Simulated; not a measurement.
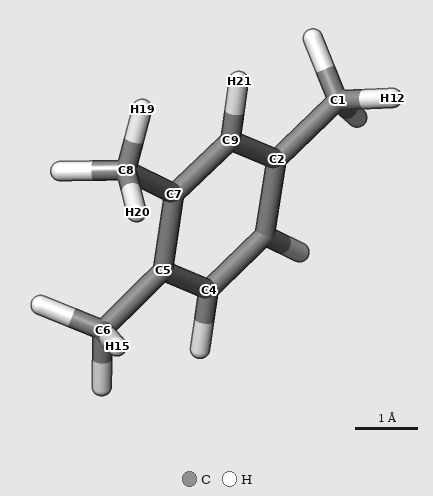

Fig. 1: The structure (stick view, seen at a tilt; atoms are numbered from 1 in the order of the input).

**Single-point calculation, with input and output: C9H12**

System: C9H12, SMILES Cc1ccc(C)c(C)c1.
Method: RKS wB97M-V/STO-3G.

The geometry comes from this level: PBE0-D4/def2-TZVP. Figures and captions count atoms from 1; the log counts them from 0 in places.

The program's output
```
Functional definition: wB97M-V
  name "wB97M-V"
  cite "Mardirossian & Head-Gordon, J. Chem. Phys. 144, 214110 (2016) doi:10.1063/1.4952647"
  cite "Becke, J. Chem. Phys. 107, 8554 (1997) doi:10.1063/1.475007"
  cite "Vydrov & Van Voorhis, J. Chem. Phys. 133, 244103 (2010) doi:10.1063/1.3521275"
  # Of w^i u^j: cxij and so on, Table III.
  parameter omega = 0.3/bohr
  parameter cx = 0.15
  parameter cx01 = 1.007
  parameter cx10 = 0.259
  parameter css00 = 0.443
  parameter css04 = -1.437
  parameter css10 = -4.535
  parameter css20 = -3.390
  parameter css43 = 4.278
  parameter cos00 = 1.000
  parameter cos10 = 1.358
  parameter cos20 = 2.924
  parameter cos21 = -8.812
  parameter cos60 = -1.390
  parameter cos61 = 9.142
  parameter b = 6.0
  parameter c = 0.01
  gx(w, u) = 1 - cx + cx01*u + cx10*w
  gss(w, u) = css00 + css04*u^4 + css10*w + css20*w^2 + css43*w^4*u^3
  gos(w, u) = cos00 + cos10*w + (cos20 + cos21*u)*w^2 + (cos60 + cos61*u)*w^6
  exchange = spin_sum(e_x_unif_sr(omega)*gx(b97_w, b97_u_x)) + cx*exact_x_sr(omega) + exact_x_lr(omega)
  correlation = spin_sum(e_c_pw_mod_same_spin*gss(b97_w, b97_u_same))
      + integral(e_c_pw_mod_opposite_spin*gos(b97_w_opposite, b97_u_opposite)) + vv10(b, c)
1071 factors; integrals over basis functions are off by at most 8.1e-4 eV
1071 factors; integrals over basis functions are off by at most 3.0e-7 eV
mean field evaluation 1: about -9412.4346 eV, gradient 1.1e1 eV
mean field evaluation 2: about -9412.9160 eV, gradient 4.0e0 eV
mean field evaluation 4: about -9412.9666 eV, gradient 3.5e-1 eV
mean field evaluation 8: about -9412.9752 eV, gradient 1.4e-2 eV
mean field -9412.97522294 eV, -345.9204590993 hartree, gradient 3.6e-5 eV, S^2 0.000000; 0 other end points of the search recorded, 0 dependent functions left out
the calculation of the forces begins
reference -9412.97526141 eV, -345.9204605130 hartree; 33, 33 occupied and 24, 24 virtual orbitals, 1071 factors
Total energy: -9412.97526141 eV, -345.9204605130 hartree
Atom 0 at     2.768924    -0.413496    -1.504549 Å, force     0.947009    -0.046399    -0.384855 eV/Å
Atom 1 at     1.376439    -0.323177    -0.958445 Å, force    -0.353090     0.042735     0.136555 eV/Å
Atom 2 at     0.307872    -0.937704    -1.594853 Å, force    -0.010936    -0.259973    -0.389770 eV/Å
Atom 3 at    -0.969671    -0.859720    -1.061011 Å, force    -0.331076    -0.235859    -0.287988 eV/Å
Atom 4 at    -1.224374    -0.170113     0.116000 Å, force     0.360599     0.011151    -0.097627 eV/Å
Atom 5 at    -2.612134    -0.096926     0.672811 Å, force    -0.969689     0.064987     0.416652 eV/Å
Atom 6 at    -0.154351     0.458585     0.767942 Å, force     0.033396    -0.184356    -0.318348 eV/Å
Atom 7 at    -0.377864     1.219487     2.038020 Å, force    -0.200194     0.528606     0.902410 eV/Å
Atom 8 at     1.117744     0.370712     0.220109 Å, force     0.437794     0.267549     0.304300 eV/Å
Atom 9 at     2.766847    -0.761454    -2.538808 Å, force    -0.038361    -0.078482    -0.210985 eV/Å
Atom 10 at     3.272928     0.555454    -1.473497 Å, force     0.077747     0.217074     0.026764 eV/Å
Atom 11 at     3.376245    -1.112665    -0.921323 Å, force     0.107425    -0.155159     0.143959 eV/Å
Atom 12 at     0.473118    -1.482720    -2.518620 Å, force     0.061129    -0.203124    -0.337122 eV/Å
Atom 13 at    -1.792857    -1.346089    -1.575060 Å, force    -0.300396    -0.182127    -0.188237 eV/Å
Atom 14 at    -2.665929    -0.524938     1.678682 Å, force     0.044578    -0.105894     0.189105 eV/Å
Atom 15 at    -3.316164    -0.638934     0.040257 Å, force    -0.130002    -0.122213    -0.151164 eV/Å
Atom 16 at    -2.960481     0.937512     0.753212 Å, force    -0.019529     0.220159    -0.017486 eV/Å
Atom 17 at    -1.088683     2.039200     1.895009 Å, force    -0.132810     0.157925    -0.082855 eV/Å
Atom 18 at     0.554920     1.644663     2.410131 Å, force     0.211220     0.081032     0.059753 eV/Å
Atom 19 at    -0.792503     0.578407     2.822054 Å, force    -0.066845    -0.170721     0.126736 eV/Å
Atom 20 at     1.939974     0.863938     0.731942 Å, force     0.272032     0.153089     0.160204 eV/Å
Dipole moment:    -0.007788     0.027986     0.056189 e Å
```

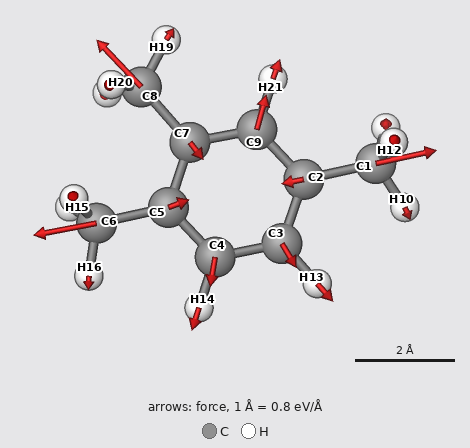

Fig. 2: Forces on the atoms as red arrows (ball-and-stick view, seen at a tilt; atoms are numbered from 1 in the order of the input). The largest act on C8 (1.06 eV/Å); C6 (1.06 eV/Å); C1 (1.02 eV/Å); C9 (0.60 eV/Å), among others. The geometry is not a stationary point of this energy.

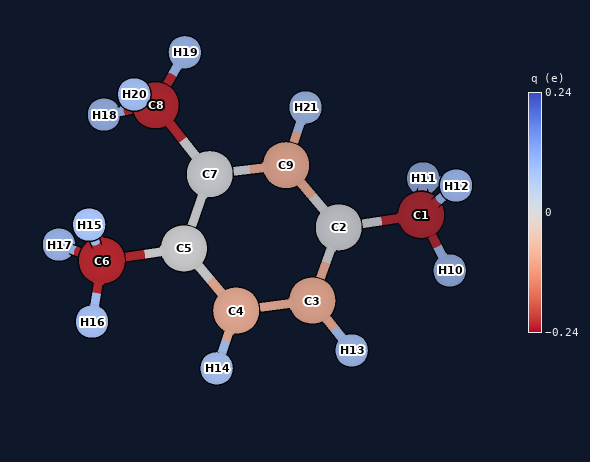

Fig. 3: Mulliken charges, as the colour of each atom (ball-and-stick view, seen at a tilt; atoms are numbered from 1 in the order of the input; Mulliken charges depend strongly on the basis). By element: C −0.22 to 0.00 and H +0.07 to +0.08 e.

The run was set up as follows.

The input
```yaml
crystal:
  periodic: [false, false, false]
  atoms:
    - {symbol: C, position_ang: [2.768924, -0.413496, -1.504549]}
    - {symbol: C, position_ang: [1.376439, -0.323177, -0.958445]}
    - {symbol: C, position_ang: [0.307872, -0.937704, -1.594853]}
    - {symbol: C, position_ang: [-0.969671, -0.859720, -1.061011]}
    - {symbol: C, position_ang: [-1.224374, -0.170113, 0.116000]}
    - {symbol: C, position_ang: [-2.612134, -0.096926, 0.672811]}
    - {symbol: C, position_ang: [-0.154351, 0.458585, 0.767942]}
    - {symbol: C, position_ang: [-0.377864, 1.219487, 2.038020]}
    - {symbol: C, position_ang: [1.117744, 0.370712, 0.220109]}
    - {symbol: H, position_ang: [2.766847, -0.761454, -2.538808]}
    - {symbol: H, position_ang: [3.272928, 0.555454, -1.473497]}
    - {symbol: H, position_ang: [3.376245, -1.112665, -0.921323]}
    - {symbol: H, position_ang: [0.473118, -1.482720, -2.518620]}
    - {symbol: H, position_ang: [-1.792857, -1.346089, -1.575060]}
    - {symbol: H, position_ang: [-2.665929, -0.524938, 1.678682]}
    - {symbol: H, position_ang: [-3.316164, -0.638934, 0.040257]}
    - {symbol: H, position_ang: [-2.960481, 0.937512, 0.753212]}
    - {symbol: H, position_ang: [-1.088683, 2.039200, 1.895009]}
    - {symbol: H, position_ang: [0.554920, 1.644663, 2.410131]}
    - {symbol: H, position_ang: [-0.792503, 0.578407, 2.822054]}
    - {symbol: H, position_ang: [1.939974, 0.863938, 0.731942]}
basis:
  gaussian: {orbitals: STO-3G, fitting: {mean_field: cc-pVTZ-jkfit}}
hamiltonian: {xc: {name: wB97M-V}}
output: {forces: true}
```

Launched with:
```bash
dft run in.yaml --threads 2 --pin off --events-out ev --progress --plain --max-ram 22528MiB --backend cpu
```

Key numbers

| quantity | value |
| --- | --- |
| outcome | converged |
| total energy | −9412.9753 eV |
| SCF solution under orbital rotations | stable |
| largest force (length of the vector) | 1.065 eV/Å |
| dipole moment | 0.30 D |
| hardware | 2 CPU threads, shared host |
| wall time | 8 s (CPU time 14 s) |
| peak memory | 0.39 GiB |

Hardware: 2 threads of AMD EPYC 7R13. The machine was shared, and the program was a development build.
